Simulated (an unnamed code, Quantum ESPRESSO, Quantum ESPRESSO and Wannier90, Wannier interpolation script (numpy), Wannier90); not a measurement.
**NbH: spin Hall conductivity from Wannier functions**

Aim: the intrinsic spin Hall conductivity of NbH and its change with filling.

Method: PBE, plane waves, spinors with spin–orbit coupling; Wannier interpolation, in Quantum ESPRESSO and Wannier90.

## (1) Starting point

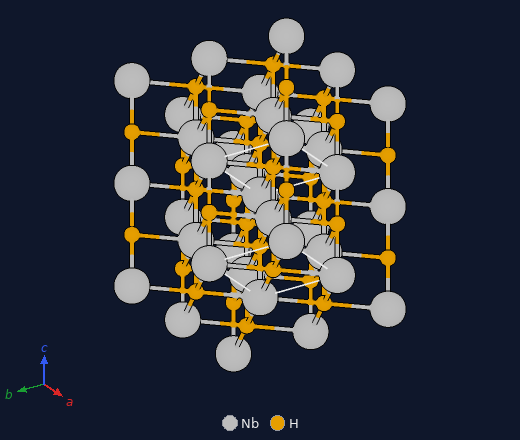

Start, viewed from a free direction; niobium light grey, hydrogen orange. 2×2×2 cells are drawn. This picture shows the conventional cell, with its axes. Some periodic images of atoms are drawn too.

The cell is taken from the Materials Project. The cell comes from a database of computed structures and need not be a phase that has been made.

## (2) The state with spin–orbit coupling

Without spin–orbit coupling the spin Hall conductivity of a non-magnetic crystal vanishes, so the run uses two-component states. It also sets the energy scale for the windows of the Wannier step.

Input file scf.in:

```
&control
  calculation = 'scf', prefix = 'w', outdir = './tmp', pseudo_dir = './pseudo'
/
&system
  ibrav = 0, nat = 2, ntyp = 2
  ecutwfc = 84
  occupations = 'smearing', smearing = 'fd', degauss = 0.003675
  nbnd = 31
  noncolin = .true., lspinorb = .true.
/
&electrons
  conv_thr = 1e-09, mixing_beta = 0.1, mixing_mode = 'plain', electron_maxstep = 100
/
CELL_PARAMETERS angstrom
 -1.60696400 1.60696400 1.98430100
 1.60696400 -1.60696400 1.98430100
 1.60696400 1.60696400 -1.98430100
ATOMIC_SPECIES
 Nb 1.0 Nb.upf
 H 1.0 H.upf
ATOMIC_POSITIONS crystal
 Nb 0.00000000 0.00000000 0.00000000
 H 0.50000000 0.50000000 0.00000000
K_POINTS automatic
 9 9 9 0 0 0
```

The run is started by

```bash
$ OMP_NUM_THREADS=1 mpirun -n 4 pw.x -nk 4 -in scf.in > scf.out
```

The log of the run:

```text
[excerpt: banner, timings and solver notes left out]
Program PWSCF v.7.5 starts
     bravais-lattice index     =            0
     lattice parameter (alat)  =       5.7012  a.u.
     unit-cell volume          =     138.3173 (a.u.)^3
     number of atoms/cell      =            2
     number of atomic types    =            2
     number of electrons       =        14.00
     number of Kohn-Sham states=           31
     kinetic-energy cutoff     =      84.0000  Ry
     charge density cutoff     =     336.0000  Ry
     scf convergence threshold =      1.0E-09
     mixing beta               =       0.1000
     number of iterations used =            8  plain     mixing
     Exchange-correlation= PBE
                           (   1   4   3   4   0   0   0)
     Non magnetic calculation with spin-orbit
     celldm(1)=   5.701250  celldm(2)=   0.000000  celldm(3)=   0.000000
     celldm(4)=   0.000000  celldm(5)=   0.000000  celldm(6)=   0.000000
     crystal axes: (cart. coord. in units of alat)
               a(1) = (  -0.532641   0.532641   0.657713 )
               a(2) = (   0.532641  -0.532641   0.657713 )
               a(3) = (   0.532641   0.532641  -0.657713 )
     reciprocal axes: (cart. coord. in units 2 pi/alat)
               b(1) = ( -0.000000  0.938718  0.760210 )
               b(2) = (  0.938718 -0.000000  0.760210 )
               b(3) = (  0.938718  0.938718  0.000000 )
     PseudoPot. # 1 for Nb read from file:
     ./pseudo/Nb.upf
     Pseudo is Norm-conserving + core correction, Zval = 13.0
     Generated using ONCVPSP code by D. R. Hamann
     PseudoPot. # 2 for H  read from file:
     ./pseudo/H.upf
     Pseudo is Norm-conserving, Zval =  1.0
     Generated using ONCVPSP code by D. R. Hamann
     atomic species   valence    mass     pseudopotential
     Nb               13.00     1.00000     Nb( 1.00)
     H                 1.00     1.00000     H ( 1.00)
     16 Sym. Ops., with inversion, found
   Cartesian axes
     site n.     atom                  positions (alat units)
         1        Nb     tau(   1) = (   0.0000000   0.0000000   0.0000000  )
         2        H      tau(   2) = (   0.0000000   0.0000000   0.6577129  )
     number of k points=    75  Fermi-Dirac smearing, width (Ry)=  0.0037
                       cart. coord. in units 2pi/alat
        k(    1) = (   0.0000000   0.0000000   0.0000000), wk =   0.0013717
        k(    2) = (   0.1043020   0.1043020   0.0000000), wk =   0.0054870
[... cut ...]
    20.9148  20.9148  22.9335  22.9335  24.4103  24.4103  25.4555  25.4555
    27.5302  27.5302  32.2935  32.2935  35.6750  35.6750  38.4465
          k =-0.0000 0.6258-0.0000 (  1791 PWs)   bands (ev):
   -37.8119 -37.8119 -15.5448 -15.5448 -13.5722 -13.5722 -13.3448 -13.3448
     9.9700   9.9700  14.2714  14.2714  16.9318  16.9318  18.0058  18.0058
    19.8320  19.8320  21.4325  21.4325  26.9862  26.9862  27.2206  27.2206
    30.1652  30.1652  30.3109  30.3109  38.1778  38.1778  38.2963
          k = 0.1043 0.7301-0.0000 (  1779 PWs)   bands (ev):
   -37.7921 -37.7921 -15.5849 -15.5849 -13.6154 -13.6154 -13.3914 -13.3914
     9.5523   9.5523  14.2228  14.2228  17.4147  17.4147  18.4884  18.4884
    21.1020  21.1020  22.8889  22.8889  25.0985  25.0985  26.1313  26.1313
    27.6887  27.6887  32.6801  32.6801  35.9769  35.9769  38.2659
          k = 0.0000 0.0000 0.6757 (  1795 PWs)   bands (ev):
   -37.7807 -37.7807 -15.6095 -15.6095 -13.6550 -13.6550 -13.3780 -13.3780
     9.0968   9.0968  13.5612  13.5612  20.2509  20.2509  20.6515  20.6515
    20.8006  20.8006  20.9218  20.9218  25.3424  25.3424  25.6374  25.6374
    25.8533  25.8533  31.0983  31.0983  36.3180  36.3180  38.4118
          k =-0.0000 0.8344 0.0000 (  1786 PWs)   bands (ev):
   -37.7777 -37.7777 -15.6147 -15.6147 -13.6570 -13.6570 -13.3970 -13.3970
     9.1155   9.1155  13.6339  13.6339  19.3666  19.3666  20.1100  20.1100
    21.1692  21.1692  22.9892  22.9892  23.5554  23.5554  25.7744  25.7744
    26.8447  26.8447  30.9413  30.9413  36.1566  36.1566  38.2559
     the Fermi energy is    17.0999 ev
!    total energy              =    -125.75893227 Ry
     estimated scf accuracy    <          5.5E-11 Ry
     smearing contrib. (-TS)   =      -0.00052624 Ry
     internal energy E=F+TS    =    -125.75840603 Ry
     The total energy is F=E-TS. E is the sum of the following terms:
     one-electron contribution =     -16.16031881 Ry
     hartree contribution      =      15.54279198 Ry
     xc contribution           =     -26.86582417 Ry
     ewald contribution        =     -98.27505502 Ry
     convergence has been achieved in  11 iterations
     XML data file, charge density, pseudopotentials, collected wavefunctions
     Called by init_run:
     Called by electrons:
     Called by c_bands:
     Called by *egterg:
     Called by h_psi:
                                        0.00s GPU  (     766 calls)
     General routines
     Parallel routines
=------------------------------------------------------------------------------=
   JOB DONE.
=------------------------------------------------------------------------------=
=------------------------------------------------------------------------------=
   JOB DONE.
=------------------------------------------------------------------------------=
```

Elapsed: 34 s, on 4 MPI ranks of Arm Neoverse V2, shared host; 2.2 min of CPU time.

Read from the output:

```
Fermi energy : 17.10 eV
```

The run, held to time reversal, converged; its Fermi energy lies at 17.10 eV on this program's zero.

## (3) States along a path

A path that lies mostly off the mesh serves as the test of the interpolation.

Input file bands.in:

```
&control
  calculation = 'bands', prefix = 'w', outdir = './tmp', pseudo_dir = './pseudo', verbosity = 'low'
/
&system
  ibrav = 0, nat = 2, ntyp = 2
  ecutwfc = 84
  occupations = 'smearing', smearing = 'fd', degauss = 0.003675
  nbnd = 31
  noncolin = .true., lspinorb = .true.
/
&electrons
  conv_thr = 1e-09, mixing_beta = 0.1, mixing_mode = 'plain', electron_maxstep = 100, diago_full_acc = .true.
/
CELL_PARAMETERS angstrom
 -1.60696400 1.60696400 1.98430100
 1.60696400 -1.60696400 1.98430100
 1.60696400 1.60696400 -1.98430100
ATOMIC_SPECIES
 Nb 1.0 Nb.upf
 H 1.0 H.upf
ATOMIC_POSITIONS crystal
 Nb 0.00000000 0.00000000 0.00000000
 H 0.50000000 0.50000000 0.00000000
K_POINTS crystal_b
6
 0.00000000 0.00000000 0.00000000 10
 0.00000000 -0.00000000 0.50000000 10
 0.25000000 0.25000000 0.25000000 10
 0.00000000 0.50000000 -0.00000000 10
 0.00000000 0.00000000 0.00000000 10
 0.50000000 0.50000000 -0.50000000 10
```

The run is started by

```bash
$ OMP_NUM_THREADS=1 mpirun -n 4 pw.x -nk 4 -in bands.in > bands.out
```

The log of the run:

```text
[excerpt: banner, timings and solver notes left out]
[banner, memory and clock lines left out]
     bravais-lattice index     =            0
     lattice parameter (alat)  =       5.7012  a.u.
     unit-cell volume          =     138.3173 (a.u.)^3
     number of atoms/cell      =            2
     number of atomic types    =            2
     number of electrons       =        14.00
     number of Kohn-Sham states=           31
     kinetic-energy cutoff     =      84.0000  Ry
     charge density cutoff     =     336.0000  Ry
     Exchange-correlation= PBE
[...]
20.8860  20.8860  21.0044  21.0044  25.2251  25.2251  25.5191  25.5191
    25.8961  25.8961  30.9760  30.9760  36.3507  36.3507  38.3614
          k = 0.0000 0.0000 0.7602 (  1770 PWs)   bands (ev):
   -37.7738 -37.7738 -15.6234 -15.6234 -13.6713 -13.6713 -13.3930 -13.3930
     8.9724   8.9724  13.4727  13.4727  20.7692  20.7692  20.7700  20.7700
    21.3155  21.3155  21.4322  21.4322  24.6483  24.6483  24.9456  24.9456
    26.0864  26.0864  30.4291  30.4291  36.4904  36.4904  38.1443
     XML data file, pseudopotentials, collected wavefunctions
                                        0.00s GPU  (     431 calls)
                                        0.00s GPU  (     431 calls)
```

The job ended after 14 s (4 MPI ranks).

## (4) Non-self-consistent run

This interface needs every point of a uniform mesh, without symmetry, and many empty states for the outer window.

Input file nscf.in:

```
&control
  calculation = 'nscf', prefix = 'w', outdir = './tmp', pseudo_dir = './pseudo', verbosity = 'low'
/
&system
  ibrav = 0, nat = 2, ntyp = 2
  ecutwfc = 84
  occupations = 'smearing', smearing = 'fd', degauss = 0.003675
  nbnd = 50
  noncolin = .true., lspinorb = .true.
  nosym = .true., noinv = .true.
/
&electrons
  conv_thr = 1e-09, mixing_beta = 0.1, mixing_mode = 'plain', electron_maxstep = 100, diago_full_acc = .true.
/
CELL_PARAMETERS angstrom
 -1.60696400 1.60696400 1.98430100
 1.60696400 -1.60696400 1.98430100
 1.60696400 1.60696400 -1.98430100
ATOMIC_SPECIES
 Nb 1.0 Nb.upf
 H 1.0 H.upf
ATOMIC_POSITIONS crystal
 Nb 0.00000000 0.00000000 0.00000000
 H 0.50000000 0.50000000 0.00000000
K_POINTS crystal
216
 0.0000000000 0.0000000000 0.0000000000 0.00462963
 0.0000000000 0.0000000000 0.1666666667 0.00462963
 0.0000000000 0.0000000000 0.3333333333 0.00462963
 ... (the rest of the uniform mesh)
```

The run is started by

```bash
$ OMP_NUM_THREADS=1 mpirun -n 4 pw.x -nk 4 -in nscf.in > nscf.out
```

The log of the run:

```text
[excerpt: banner, timings and solver notes left out]
[banner, memory and clock lines left out]
     bravais-lattice index     =            0
     lattice parameter (alat)  =       5.7012  a.u.
     unit-cell volume          =     138.3173 (a.u.)^3
     number of atoms/cell      =            2
     number of atomic types    =            2
     number of electrons       =        14.00
     number of Kohn-Sham states=           50
     kinetic-energy cutoff     =      84.0000  Ry
     charge density cutoff     =     336.0000  Ry
[...]
Dense  grid:    14357 G-vectors     FFT dimensions: (  36,  36,  36)
     The potential is recalculated from file :
     ./tmp/w.save/charge-density
     Starting wfcs are   22 randomized atomic wfcs +   28 random wfcs
     Band Structure Calculation
     End of band structure calculation
     Number of k-points >= 100: set verbosity='high' to print the bands.
     the Fermi energy is    16.9598 ev
     (compare with:    17.0999 eV, computed in scf)
     XML data file, pseudopotentials, collected wavefunctions
                                        0.00s GPU  (    1867 calls)
                                        0.00s GPU  (    1867 calls)
```

The job ended after 1.9 min (4 MPI ranks; 7.5 min of CPU time).

## (5) Overlaps, projections and spin matrices

Overlaps between neighbouring points give spreads and the position operator; the spin matrices serve the spin current.

Input file pw2wan.in:

```
&inputpp
  outdir = './tmp', prefix = 'w', seedname = 'w'
  write_mmn = .true., write_amn = .true., write_spn = .true., spn_formatted = .true.
/
```

The run is started by

```bash
$ OMP_NUM_THREADS=1 mpirun -n 4 pw2wannier90.x -in pw2wan.in > pw2wannier90.out
```

The log of the run:

```text
[excerpt: banner, timings and solver notes left out]
[banner, memory and clock lines left out]
     Reading nscf_save data
     ./tmp/w.save/
     IMPORTANT: XC functional enforced from input :
     Exchange-correlation= PBE
                           (   1   4   3   4   0   0   0)
     Any further DFT definition will be discarded
     Please, verify this is what you really want
     Reading collected, re-writing distributed wavefunctions
      Spin CASE ( non-collinear )
  Wannier mode is: standalone
  -----------------
  *** Reading nnkp
  -----------------
[...]
0.000000    0.000000    0.000000  1  1  1    1.000000
[... cut ...]
  *** Compute  A projections
  Number of local k points =      216
  AMN calculated
  ---------------
  *** Compute  M
  ---------------
  Number of local k points =      216
  MMN calculated
  ------------------
  *** Compute  Spin
  ------------------
  Number of local k points =      216
  SPIN calculated
  *** Orbital terms are not computed
  *** SHC terms are not computed
  ----------------
  *** Write bands
  ----------------
  *** Plot info is not printed
  *** Parity info is not printed
  ------------
  *** Stop pp
  ------------
     Internal routines:
     Internal routines:
```

It took 36 s on 4 MPI ranks.

## (6) Wannier90

The subspace is chosen for smoothness across the zone with the frozen states kept; with no localisation steps the functions are the projections of the trial orbitals on that subspace.

Input file w.win:

```
num_wann = 20
num_bands = 42
exclude_bands = 1-8
dis_win_max = 53.47
dis_froz_max = 20.1
dis_num_iter = 100
dis_conv_tol = 1e-7
dis_mix_ratio = 0.8
num_iter = 0
conv_tol = 1e-6
conv_window = 4
num_print_cycles = 50
guiding_centres = true
spinors = true
spn_formatted = true
write_u_matrices = true
begin projections
f=0.000000,0.000000,0.000000:s;p;d
f=0.500000,0.500000,0.000000:s
end projections
begin unit_cell_cart
ang
 -1.60696400 1.60696400 1.98430100
 1.60696400 -1.60696400 1.98430100
 1.60696400 1.60696400 -1.98430100
end unit_cell_cart
begin atoms_frac
Nb 0.00000000 0.00000000 0.00000000
H 0.50000000 0.50000000 0.00000000
end atoms_frac
mp_grid = 6 6 6
begin kpoints
 0.0000000000 0.0000000000 0.0000000000
 0.0000000000 0.0000000000 0.1666666667
 0.0000000000 0.0000000000 0.3333333333
 ... (the rest of the uniform mesh)
end kpoints
```

The run is started by

```bash
$ OMP_NUM_THREADS=1 mpirun -n 4 wannier90.x w > wannier90.out
```

The log of the run:

```text
[excerpt: banners, tables of k-points and intermediate centres left out]
                                    SYSTEM
                                    ------
                              Lattice Vectors (Ang)
                    a_1    -1.606964   1.606964   1.984301
                    a_2     1.606964  -1.606964   1.984301
                    a_3     1.606964   1.606964  -1.984301
                   Unit Cell Volume:      20.49651  (Ang^3)
                        Reciprocal-Space Vectors (Ang^-1)
                    b_1     0.000000   1.954986   1.583224
                    b_2     1.954986   0.000000   1.583224
                    b_3     1.954986   1.954986   0.000000
 *----------------------------------------------------------------------------*
 |   Site       Fractional Coordinate          Cartesian Coordinate (Ang)     |
 +----------------------------------------------------------------------------+
 | nb   1   0.00000   0.00000   0.00000   |    0.00000   0.00000   0.00000    |
 | h    1   0.50000   0.50000   0.00000   |    0.00000   0.00000   1.98430    |
 *----------------------------------------------------------------------------*
                                ------------
                                K-POINT GRID
                                ------------
             Grid size =  6 x  6 x  6      Total points =  216
 *---------------------------------- MAIN ------------------------------------*
 |  Number of Wannier Functions               :                20             |
 |  Number of Objective Wannier Functions     :                20             |
 |  Number of input Bloch states              :                42             |
[... cut ...]
[... further iterations ...]
             <<<      Delta < 1.000E-07  over  3 iterations     >>>
             <<< Disentanglement convergence criteria satisfied >>>
        Final Omega_I    19.34396422 (Ang^2)
 +----------------------------------------------------------------------------+
 Writing checkpoint file w.chk... done
 *------------------------------- WANNIERISE ---------------------------------*
[... further iterations ...]
 | Iter  Delta Spread     RMS Gradient      Spread (Ang^2)            |<-- CONV
 +--------------------------------------------------------------------+<-- CONV
 Initial State
      0     0.327E+02     0.0000000000       32.6609355113             <-- CONV
 Final State
  WF centre and spread    1  (  0.000000, -0.000000,  0.000000 )     2.41018556
  WF centre and spread    2  (  0.000000, -0.000000,  0.000000 )     2.41018556
  WF centre and spread    3  ( -0.000000, -0.000000,  0.000000 )     2.73692435
  WF centre and spread    4  (  0.000000, -0.000000,  0.000000 )     2.73692435
  WF centre and spread    5  (  0.000000,  0.000000, -0.000000 )     2.50732149
  WF centre and spread    6  ( -0.000000,  0.000000, -0.000000 )     2.50732149
  WF centre and spread    7  ( -0.000000,  0.000000, -0.000000 )     2.50732149
  WF centre and spread    8  (  0.000000,  0.000000,  0.000000 )     2.50732149
  WF centre and spread    9  (  0.000000, -0.000000,  0.000000 )     1.08774236
  WF centre and spread   10  (  0.000000, -0.000000, -0.000000 )     1.08774236
  WF centre and spread   11  ( -0.000000, -0.000000,  0.000000 )     1.09622239
  WF centre and spread   12  ( -0.000000, -0.000000,  0.000000 )     1.09622239
  WF centre and spread   13  ( -0.000000,  0.000000, -0.000000 )     1.09622239
  WF centre and spread   14  (  0.000000,  0.000000, -0.000000 )     1.09622239
  WF centre and spread   15  ( -0.000000,  0.000000, -0.000000 )     1.16937159
  WF centre and spread   16  ( -0.000000,  0.000000, -0.000000 )     1.16937159
  WF centre and spread   17  ( -0.000000, -0.000000, -0.000000 )     1.15883862
  WF centre and spread   18  ( -0.000000, -0.000000, -0.000000 )     1.15883862
  WF centre and spread   19  ( -0.000000, -0.000000,  1.984301 )     0.56031752
  WF centre and spread   20  ( -0.000000, -0.000000,  1.984301 )     0.56031752
  Sum of centres and spreads (  0.000000, -0.000000,  3.968602 )    32.66093551
         Spreads (Ang^2)       Omega I      =    19.343964220
        ================       Omega D      =     0.000275629
                               Omega OD     =    13.316695662
    Final Spread (Ang^2)       Omega Total  =    32.660935511
 Writing checkpoint file w.chk... done
 *---------------------------------------------------------------------------*
 |                               PLOTTING                                    |
 *---------------------------------------------------------------------------*
 All done: wannier90 exiting
```

This step gave:

```
gauge-invariant spread : 19.34 Å²
diagonal spread        : 2.76e-4 Å²
off-diagonal spread    : 13.32 Å²
total spread           : 32.66 Å²
```

[end of part 1 of 2]

[Logs and program files are shortened in this print: banners, set-up blocks, solver, clock and traceback lines can be left out without a mark of their own.]

[Logs are printed without paths, hosts, clocks, repeated set-up lines and the standing remarks that a program may print on its own settings, such as how far it seeks lower states.]

[Hosts, paths, dates, database ids (printed as entryN), source tags and the programs' standing remarks are cut or masked in the printed files.]

[Where a cell is said to come from a database of computed structures, the database is the Materials Project.]

[Lattice constants of own cells that a recipe calls measured were typed without a cited source.]
